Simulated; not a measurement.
# RbBH₄: the ⁸⁷Rb central transition at 9.4 and 18.8 T

RbBH₄ in the tetragonal space group I4̄2m. The field gradients at the nuclei come from a PBE calculation by the program. ⁸⁷Rb has spin 3/2. Drawn is its central transition under fast spinning, to second order in the quadrupolar coupling, with 0.81 ppm of broadening; dotted lines mark the isotropic shift.

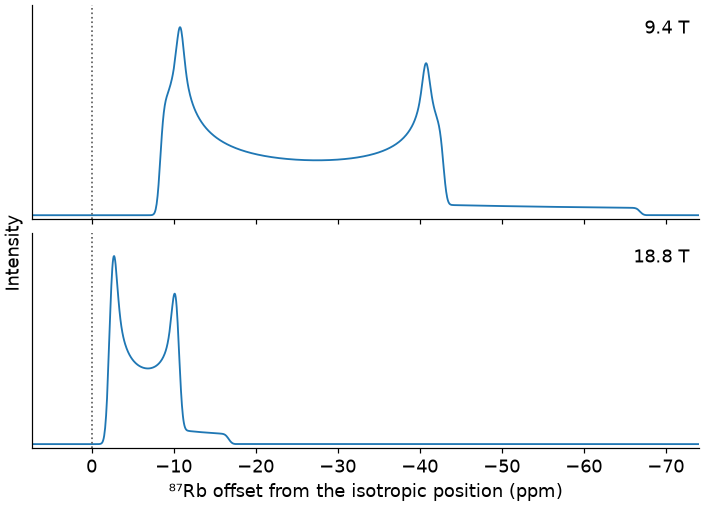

| site | neighbours | atoms in the computed cell | C_Q (MHz) | η |
| --- | --- | --- | --- | --- |
| Rb | eight H at 2.29 to 2.39 Å | 2 | 4.30 | 0.06 |

One site gives one such line: its steps and horns come from crystallites in all orientations, not from several sites. The second-order effect pulls the line to the right of its isotropic position, the centre of gravity of Rb by 26.8 ppm at 9.4 T and by 6.7 ppm at 18.8 T. In ppm it falls with the square of the field, so the width shrinks by the same factor, 4.0.

Cost of the run (SCF and fields at the nuclei, PBE, RbBH4, 12 atoms, k-mesh 6×6×6, cutoff 420 eV): 2.9 s of wall time on 4 threads of Arm Neoverse V1, shared host.
